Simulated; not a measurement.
Run report: AlSiH₅O, molecular dynamics (part 1 of 3)

- system: AlSiH₅O
- method: RKS PBE0-D4/def2-SVP

Figures and captions count atoms from 1; the log counts them from 0 in places.

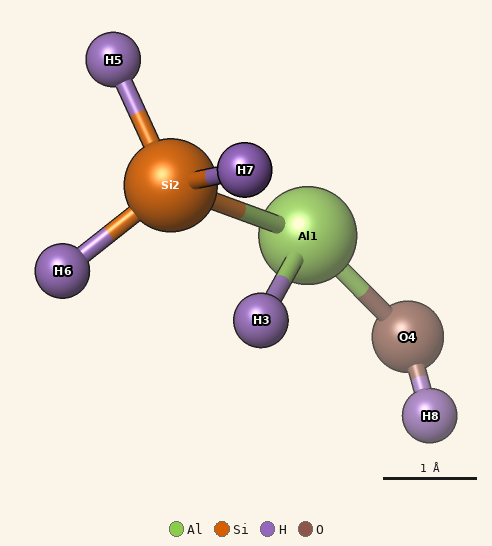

**Figure 1.** The starting structure (ball-and-stick view, seen at a tilt; atoms are numbered from 1 in the order of the input). Sticks mark near contacts.

### Results in brief

```csv
quantity,value
outcome,finished
mean temperature over the second half,55 K
trajectory,"80 steps, 20 fs"
ensemble,nvt_nose_hoover
temperature in the input,100 K
time step,0.25 fs
potential energy (last step),−16586.8893 eV
mean-field energy (last step),−16586.7728 eV
dispersion energy (last step),−0.1165 eV
SCF solution under orbital rotations (last step),stable
largest force (length of the vector) (last step),0.785 eV/Å
dipole moment (last step),1.51 D
hardware,"2 threads of Arm Neoverse V2, 23 GiB of memory available, shared host"
wall time,79 s (CPU time 2.5 min)
peak memory,0.41 GiB
```

So short a trajectory is not equilibrated. The mean temperature stays far from the 100 K of the thermostat over the second half: the run isn't equilibrated.

### Input
```yaml
crystal:
  periodic: [false, false, false]
  atoms:
    - {symbol: Al, position_ang: [-0.827853, -0.010422, 0.978747]}
    - {symbol: Si, position_ang: [1.268615, 0.273508, -0.180797]}
    - {symbol: H, position_ang: [-0.307822, -0.255962, -0.794439]}
    - {symbol: O, position_ang: [-2.472053, -0.420330, 0.928216]}
    - {symbol: H, position_ang: [2.331436, 0.721798, 0.788566]}
    - {symbol: H, position_ang: [1.787235, -1.017942, -0.710574]}
    - {symbol: H, position_ang: [1.153156, 1.402013, -1.145271]}
    - {symbol: H, position_ang: [-2.932814, -0.692562, 0.135553]}
basis:
  gaussian: {orbitals: def2-SVP}
hamiltonian: {xc: pbe0, dispersion: d4}
md: {n_steps: 80, timestep: 0.25, temperature: 100, ensemble: nvt_nose_hoover, seed: 634, initial_velocities: maxwell_boltzmann}
```

Launch command:
```bash
dft run in.yaml --threads 2 --pin off --events-out ev --progress --plain --max-ram 4352MiB
```

### Output
```
Functional definition: PBE0
  name "PBE0"
  cite "Adamo & Barone, J. Chem. Phys. 110, 6158 (1999) doi:10.1063/1.478522"
  cite "Perdew, Burke & Ernzerhof, Phys. Rev. Lett. 77, 3865 (1996) doi:10.1103/PhysRevLett.77.3865"
  parent pbe
  parameter a = 0.25
  parameter kappa = 0.804
  parameter beta = 0.06672455060314922
  exchange = (1 - a)*pbe_x(kappa = kappa, mu = beta*pi^2/3) + a*exact_x
  correlation = pbe_c(beta = beta)
756 factors; integrals over basis functions are off by at most 3.6e-4 eV
mean field evaluation 1: about -16581.7821 eV, gradient 5.1e1 eV
mean field evaluation 2: about -16565.5663 eV, gradient 1.0e2 eV
mean field evaluation 4: about -16586.6656 eV, gradient 5.7e0 eV
mean field evaluation 8: about -16586.8214 eV, gradient 2.4e-2 eV
mean field -16586.82137390 eV, -609.5544425395 hartree, gradient 6.5e-5 eV, S^2 0.000000; 0 other end points of the search recorded, 0 dependent functions left out
the calculation of the forces begins
reference -16586.82140268 eV, -609.5544435972 hartree; 20, 20 occupied and 55, 55 virtual orbitals, 756 factors
md step     0: t =     0.00 fs  T =   100.0 K  F+E_penalty+E_count = -16586.93299061 eV  E_kin = 0.077556 eV  conserved = -16586.85543461 eV  (23 SCF iters)
these checks for a lower state are left out or cut short: starts, cluster_reference, orbital_swaps, neighbouring_geometries, increment
756 factors; integrals over basis functions are off by at most 3.6e-4 eV
mean field evaluation 16: about -16586.8207 eV, gradient 2.1e-1 eV
mean field -16586.82085024 eV, -609.5544232952 hartree, gradient 2.1e-5 eV, S^2 0.000000; 0 other end points of the search recorded, 0 dependent functions left out
the calculation of the forces begins
reference -16586.82087902 eV, -609.5544243531 hartree; 20, 20 occupied and 55, 55 virtual orbitals, 756 factors
md step     1: t =     0.25 fs  T =    99.2 K  F+E_penalty+E_count = -16586.93239920 eV  E_kin = 0.076969 eV  conserved = -16586.85543016 eV  (22 SCF iters)
[... from here on the SCF iterations and repeated set-up lines of each step are left out, up to the last step ...]
md step     2: t =     0.50 fs  T =    98.3 K  F+E_penalty+E_count = -16586.93162732 eV  E_kin = 0.076203 eV  conserved = -16586.85542465 eV  (22 SCF iters)
md step     3: t =     0.75 fs  T =    97.1 K  F+E_penalty+E_count = -16586.93076134 eV  E_kin = 0.075343 eV  conserved = -16586.85541883 eV  (22 SCF iters)
md step     4: t =     1.00 fs  T =    96.0 K  F+E_penalty+E_count = -16586.92989244 eV  E_kin = 0.074479 eV  conserved = -16586.85541353 eV  (22 SCF iters)
md step     5: t =     1.25 fs  T =    95.0 K  F+E_penalty+E_count = -16586.92910363 eV  E_kin = 0.073694 eV  conserved = -16586.85540952 eV  (22 SCF iters)
md step     6: t =     1.50 fs  T =    94.2 K  F+E_penalty+E_count = -16586.92845769 eV  E_kin = 0.073051 eV  conserved = -16586.85540737 eV  (22 SCF iters)
md step     7: t =     1.75 fs  T =    93.6 K  F+E_penalty+E_count = -16586.92798832 eV  E_kin = 0.072581 eV  conserved = -16586.85540735 eV  (22 SCF iters)
md step     8: t =     2.00 fs  T =    93.2 K  F+E_penalty+E_count = -16586.92769585 eV  E_kin = 0.072287 eV  conserved = -16586.85540940 eV  (22 SCF iters)
md step     9: t =     2.25 fs  T =    93.0 K  F+E_penalty+E_count = -16586.92754830 eV  E_kin = 0.072136 eV  conserved = -16586.85541310 eV  (22 SCF iters)
md step    10: t =     2.50 fs  T =    92.9 K  F+E_penalty+E_count = -16586.92748802 eV  E_kin = 0.072071 eV  conserved = -16586.85541828 eV  (22 SCF iters)
md step    11: t =     2.75 fs  T =    92.9 K  F+E_penalty+E_count = -16586.92744047 eV  E_kin = 0.072019 eV  conserved = -16586.85542370 eV  (22 SCF iters)
md step    12: t =     3.00 fs  T =    92.7 K  F+E_penalty+E_count = -16586.92732735 eV  E_kin = 0.071902 eV  conserved = -16586.85542812 eV  (22 SCF iters)
md step    13: t =     3.25 fs  T =    92.4 K  F+E_penalty+E_count = -16586.92707985 eV  E_kin = 0.071651 eV  conserved = -16586.85543134 eV  (22 SCF iters)
md step    14: t =     3.50 fs  T =    91.8 K  F+E_penalty+E_count = -16586.92664762 eV  E_kin = 0.071218 eV  conserved = -16586.85543293 eV  (22 SCF iters)
md step    15: t =     3.75 fs  T =    91.0 K  F+E_penalty+E_count = -16586.92600634 eV  E_kin = 0.070578 eV  conserved = -16586.85543266 eV  (22 SCF iters)
md step    16: t =     4.00 fs  T =    89.9 K  F+E_penalty+E_count = -16586.92516062 eV  E_kin = 0.069735 eV  conserved = -16586.85543064 eV  (22 SCF iters)
md step    17: t =     4.25 fs  T =    88.6 K  F+E_penalty+E_count = -16586.92414273 eV  E_kin = 0.068721 eV  conserved = -16586.85542721 eV  (22 SCF iters)
md step    18: t =     4.50 fs  T =    87.2 K  F+E_penalty+E_count = -16586.92300754 eV  E_kin = 0.067591 eV  conserved = -16586.85542288 eV  (22 SCF iters)
md step    19: t =     4.75 fs  T =    85.6 K  F+E_penalty+E_count = -16586.92182479 eV  E_kin = 0.066414 eV  conserved = -16586.85541829 eV  (22 SCF iters)
md step    20: t =     5.00 fs  T =    84.2 K  F+E_penalty+E_count = -16586.92066955 eV  E_kin = 0.065265 eV  conserved = -16586.85541386 eV  (24 SCF iters)
md step    21: t =     5.25 fs  T =    82.8 K  F+E_penalty+E_count = -16586.91961301 eV  E_kin = 0.064213 eV  conserved = -16586.85541022 eV  (22 SCF iters)
md step    22: t =     5.50 fs  T =    81.6 K  F+E_penalty+E_count = -16586.91871336 eV  E_kin = 0.063317 eV  conserved = -16586.85540783 eV  (22 SCF iters)
md step    23: t =     5.75 fs  T =    80.7 K  F+E_penalty+E_count = -16586.91800879 eV  E_kin = 0.062615 eV  conserved = -16586.85540701 eV  (19 SCF iters)
md step    24: t =     6.00 fs  T =    80.1 K  F+E_penalty+E_count = -16586.91751285 eV  E_kin = 0.062119 eV  conserved = -16586.85540786 eV  (19 SCF iters)
md step    25: t =     6.25 fs  T =    79.7 K  F+E_penalty+E_count = -16586.91721283 eV  E_kin = 0.061819 eV  conserved = -16586.85541027 eV  (19 SCF iters)
md step    26: t =     6.50 fs  T =    79.5 K  F+E_penalty+E_count = -16586.91707104 eV  E_kin = 0.061675 eV  conserved = -16586.85541397 eV  (19 SCF iters)
md step    27: t =     6.75 fs  T =    79.5 K  F+E_penalty+E_count = -16586.91702916 eV  E_kin = 0.061631 eV  conserved = -16586.85541855 eV  (19 SCF iters)
md step    28: t =     7.00 fs  T =    79.4 K  F+E_penalty+E_count = -16586.91701510 eV  E_kin = 0.061614 eV  conserved = -16586.85542343 eV  (19 SCF iters)
md step    29: t =     7.25 fs  T =    79.4 K  F+E_penalty+E_count = -16586.91695183 eV  E_kin = 0.061549 eV  conserved = -16586.85542799 eV  (22 SCF iters)
md step    30: t =     7.50 fs  T =    79.1 K  F+E_penalty+E_count = -16586.91676749 eV  E_kin = 0.061363 eV  conserved = -16586.85543205 eV  (22 SCF iters)
md step    31: t =     7.75 fs  T =    78.7 K  F+E_penalty+E_count = -16586.91640337 eV  E_kin = 0.060999 eV  conserved = -16586.85543424 eV  (22 SCF iters)
md step    32: t =     8.00 fs  T =    77.9 K  F+E_penalty+E_count = -16586.91582434 eV  E_kin = 0.060423 eV  conserved = -16586.85543418 eV  (22 SCF iters)
md step    33: t =     8.25 fs  T =    76.9 K  F+E_penalty+E_count = -16586.91502461 eV  E_kin = 0.059628 eV  conserved = -16586.85543266 eV  (22 SCF iters)
md step    34: t =     8.50 fs  T =    75.6 K  F+E_penalty+E_count = -16586.91402757 eV  E_kin = 0.058637 eV  conserved = -16586.85542934 eV  (22 SCF iters)
md step    35: t =     8.75 fs  T =    74.1 K  F+E_penalty+E_count = -16586.91288543 eV  E_kin = 0.057503 eV  conserved = -16586.85542463 eV  (22 SCF iters)
md step    36: t =     9.00 fs  T =    72.6 K  F+E_penalty+E_count = -16586.91167241 eV  E_kin = 0.056299 eV  conserved = -16586.85541921 eV  (19 SCF iters)
md step    37: t =     9.25 fs  T =    71.1 K  F+E_penalty+E_count = -16586.91047467 eV  E_kin = 0.055110 eV  conserved = -16586.85541384 eV  (19 SCF iters)
md step    38: t =     9.50 fs  T =    69.7 K  F+E_penalty+E_count = -16586.90937805 eV  E_kin = 0.054021 eV  conserved = -16586.85540929 eV  (19 SCF iters)
md step    39: t =     9.75 fs  T =    68.5 K  F+E_penalty+E_count = -16586.90845539 eV  E_kin = 0.053105 eV  conserved = -16586.85540626 eV  (19 SCF iters)
md step    40: t =    10.00 fs  T =    67.6 K  F+E_penalty+E_count = -16586.90775553 eV  E_kin = 0.052410 eV  conserved = -16586.85540523 eV  (19 SCF iters)
md step    41: t =    10.25 fs  T =    67.0 K  F+E_penalty+E_count = -16586.90729587 eV  E_kin = 0.051953 eV  conserved = -16586.85540635 eV  (19 SCF iters)
md step    42: t =    10.50 fs  T =    66.7 K  F+E_penalty+E_count = -16586.90705991 eV  E_kin = 0.051719 eV  conserved = -16586.85540946 eV  (19 SCF iters)
md step    43: t =    10.75 fs  T =    66.6 K  F+E_penalty+E_count = -16586.90700001 eV  E_kin = 0.051659 eV  conserved = -16586.85541406 eV  (19 SCF iters)
md step    44: t =    11.00 fs  T =    66.7 K  F+E_penalty+E_count = -16586.90704507 eV  E_kin = 0.051703 eV  conserved = -16586.85541941 eV  (24 SCF iters)
md step    45: t =    11.25 fs  T =    66.8 K  F+E_penalty+E_count = -16586.90711153 eV  E_kin = 0.051769 eV  conserved = -16586.85542470 eV  (22 SCF iters)
md step    46: t =    11.50 fs  T =    66.8 K  F+E_penalty+E_count = -16586.90711584 eV  E_kin = 0.051774 eV  conserved = -16586.85542914 eV  (22 SCF iters)
md step    47: t =    11.75 fs  T =    66.6 K  F+E_penalty+E_count = -16586.90698667 eV  E_kin = 0.051647 eV  conserved = -16586.85543229 eV  (22 SCF iters)
md step    48: t =    12.00 fs  T =    66.2 K  F+E_penalty+E_count = -16586.90667405 eV  E_kin = 0.051338 eV  conserved = -16586.85543370 eV  (22 SCF iters)
md step    49: t =    12.25 fs  T =    65.5 K  F+E_penalty+E_count = -16586.90615505 eV  E_kin = 0.050826 eV  conserved = -16586.85543282 eV  (22 SCF iters)
md step    50: t =    12.50 fs  T =    64.6 K  F+E_penalty+E_count = -16586.90543721 eV  E_kin = 0.050116 eV  conserved = -16586.85543071 eV  (22 SCF iters)
md step    51: t =    12.75 fs  T =    63.5 K  F+E_penalty+E_count = -16586.90455335 eV  E_kin = 0.049241 eV  conserved = -16586.85542731 eV  (22 SCF iters)
md step    52: t =    13.00 fs  T =    62.2 K  F+E_penalty+E_count = -16586.90355751 eV  E_kin = 0.048256 eV  conserved = -16586.85542313 eV  (22 SCF iters)
md step    53: t =    13.25 fs  T =    60.9 K  F+E_penalty+E_count = -16586.90251624 eV  E_kin = 0.047225 eV  conserved = -16586.85541881 eV  (19 SCF iters)
md step    54: t =    13.50 fs  T =    59.6 K  F+E_penalty+E_count = -16586.90149921 eV  E_kin = 0.046218 eV  conserved = -16586.85541493 eV  (19 SCF iters)
md step    55: t =    13.75 fs  T =    58.4 K  F+E_penalty+E_count = -16586.90057000 eV  E_kin = 0.045298 eV  conserved = -16586.85541207 eV  (19 SCF iters)
md step    56: t =    14.00 fs  T =    57.4 K  F+E_penalty+E_count = -16586.89977740 eV  E_kin = 0.044514 eV  conserved = -16586.85541037 eV  (19 SCF iters)
md step    57: t =    14.25 fs  T =    56.6 K  F+E_penalty+E_count = -16586.89915004 eV  E_kin = 0.043893 eV  conserved = -16586.85541017 eV  (19 SCF iters)
md step    58: t =    14.50 fs  T =    56.0 K  F+E_penalty+E_count = -16586.89869232 eV  E_kin = 0.043441 eV  conserved = -16586.85541152 eV  (19 SCF iters)
md step    59: t =    14.75 fs  T =    55.6 K  F+E_penalty+E_count = -16586.89838394 eV  E_kin = 0.043137 eV  conserved = -16586.85541426 eV  (19 SCF iters)
md step    60: t =    15.00 fs  T =    55.4 K  F+E_penalty+E_count = -16586.89818234 eV  E_kin = 0.042938 eV  conserved = -16586.85541808 eV  (19 SCF iters)
md step    61: t =    15.25 fs  T =    55.2 K  F+E_penalty+E_count = -16586.89802741 eV  E_kin = 0.042787 eV  conserved = -16586.85542205 eV  (19 SCF iters)
md step    62: t =    15.50 fs  T =    54.9 K  F+E_penalty+E_count = -16586.89785089 eV  E_kin = 0.042614 eV  conserved = -16586.85542652 eV  (19 SCF iters)
md step    63: t =    15.75 fs  T =    54.6 K  F+E_penalty+E_count = -16586.89758265 eV  E_kin = 0.042349 eV  conserved = -16586.85543044 eV  (19 SCF iters)
md step    64: t =    16.00 fs  T =    54.1 K  F+E_penalty+E_count = -16586.89716224 eV  E_kin = 0.041934 eV  conserved = -16586.85543316 eV  (22 SCF iters)
md step    65: t =    16.25 fs  T =    53.3 K  F+E_penalty+E_count = -16586.89654741 eV  E_kin = 0.041326 eV  conserved = -16586.85543424 eV  (22 SCF iters)
md step    66: t =    16.50 fs  T =    52.2 K  F+E_penalty+E_count = -16586.89572140 eV  E_kin = 0.040509 eV  conserved = -16586.85543344 eV  (22 SCF iters)
md step    67: t =    16.75 fs  T =    50.9 K  F+E_penalty+E_count = -16586.89469720 eV  E_kin = 0.039496 eV  conserved = -16586.85543074 eV  (22 SCF iters)
md step    68: t =    17.00 fs  T =    49.4 K  F+E_penalty+E_count = -16586.89351786 eV  E_kin = 0.038329 eV  conserved = -16586.85542644 eV  (24 SCF iters)
md step    69: t =    17.25 fs  T =    47.8 K  F+E_penalty+E_count = -16586.89225254 eV  E_kin = 0.037078 eV  conserved = -16586.85542106 eV  (19 SCF iters)
md step    70: t =    17.50 fs  T =    46.2 K  F+E_penalty+E_count = -16586.89098841 eV  E_kin = 0.035828 eV  conserved = -16586.85541522 eV  (19 SCF iters)
md step    71: t =    17.75 fs  T =    44.7 K  F+E_penalty+E_count = -16586.88981931 eV  E_kin = 0.034672 eV  conserved = -16586.85540978 eV  (19 SCF iters)
md step    72: t =    18.00 fs  T =    43.4 K  F+E_penalty+E_count = -16586.88883315 eV  E_kin = 0.033698 eV  conserved = -16586.85540593 eV  (19 SCF iters)
md step    73: t =    18.25 fs  T =    42.5 K  F+E_penalty+E_count = -16586.88809772 eV  E_kin = 0.032973 eV  conserved = -16586.85540354 eV  (19 SCF iters)
md step    74: t =    18.50 fs  T =    42.0 K  F+E_penalty+E_count = -16586.88765288 eV  E_kin = 0.032537 eV  conserved = -16586.85540333 eV  (19 SCF iters)
md step    75: t =    18.75 fs  T =    41.8 K  F+E_penalty+E_count = -16586.88750317 eV  E_kin = 0.032394 eV  conserved = -16586.85540538 eV  (19 SCF iters)
md step    76: t =    19.00 fs  T =    41.9 K  F+E_penalty+E_count = -16586.88761800 eV  E_kin = 0.032513 eV  conserved = -16586.85540987 eV  (19 SCF iters)
md step    77: t =    19.25 fs  T =    42.3 K  F+E_penalty+E_count = -16586.88793462 eV  E_kin = 0.032833 eV  conserved = -16586.85541527 eV  (19 SCF iters)
md step    78: t =    19.50 fs  T =    42.9 K  F+E_penalty+E_count = -16586.88837029 eV  E_kin = 0.033272 eV  conserved = -16586.85542119 eV  (19 SCF iters)
md step    79: t =    19.75 fs  T =    43.5 K  F+E_penalty+E_count = -16586.88883304 eV  E_kin = 0.033739 eV  conserved = -16586.85542677 eV  (22 SCF iters)
these checks for a lower state are left out or cut short: starts, cluster_reference, orbital_swaps, neighbouring_geometries, increment
756 factors; integrals over basis functions are off by at most 3.5e-4 eV
mean field -16586.77274879 eV, -609.5526555997 hartree, gradient 9.6e-6 eV, S^2 0.000000; 0 other end points of the search recorded, 0 dependent functions left out
the calculation of the forces begins
reference -16586.77277816 eV, -609.5526566788 hartree; 20, 20 occupied and 55, 55 virtual orbitals, 756 factors
756 factors; integrals over basis functions are off by at most 3.5e-4 eV
mean field evaluation 480: about -16586.7727 eV, gradient 1.1e-3 eV
mean field -16586.77274879 eV, -609.5526555997 hartree, gradient 9.6e-6 eV, S^2 0.000000; 1 other end points of the search recorded, 0 dependent functions left out
the calculation of the forces begins
reference -16586.77277816 eV, -609.5526566788 hartree; 20, 20 occupied and 55, 55 virtual orbitals, 756 factors
md step    80: t =    20.00 fs  T =    44.0 K  F+E_penalty+E_count = -16586.88923511 eV  E_kin = 0.034147 eV  conserved = -16586.85543124 eV  (24 SCF iters)
```

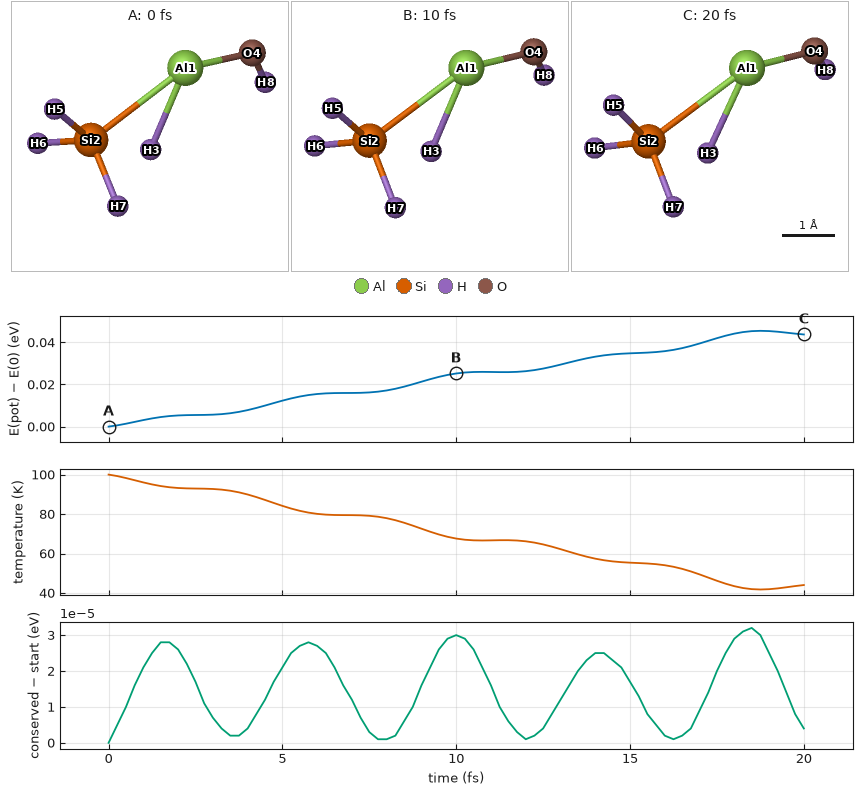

**Figure 2.** Frames of the molecular dynamics (ball-and-stick, seen at a tilt) above the curves, on which the letters mark them. The trajectory kept here has 81 frames over 20 fs. The temperature starts at 100 K, ranges from 42 to 100 K and averages 55 K over the second half. The potential energy ends 0.044 eV above its first value. The conserved quantity stays within 3.2e-05 eV. After an unweighted best fit of the last frame on the first, the root-mean-square displacement is 0.12 Å, and H8 has moved furthest (0.25 Å).
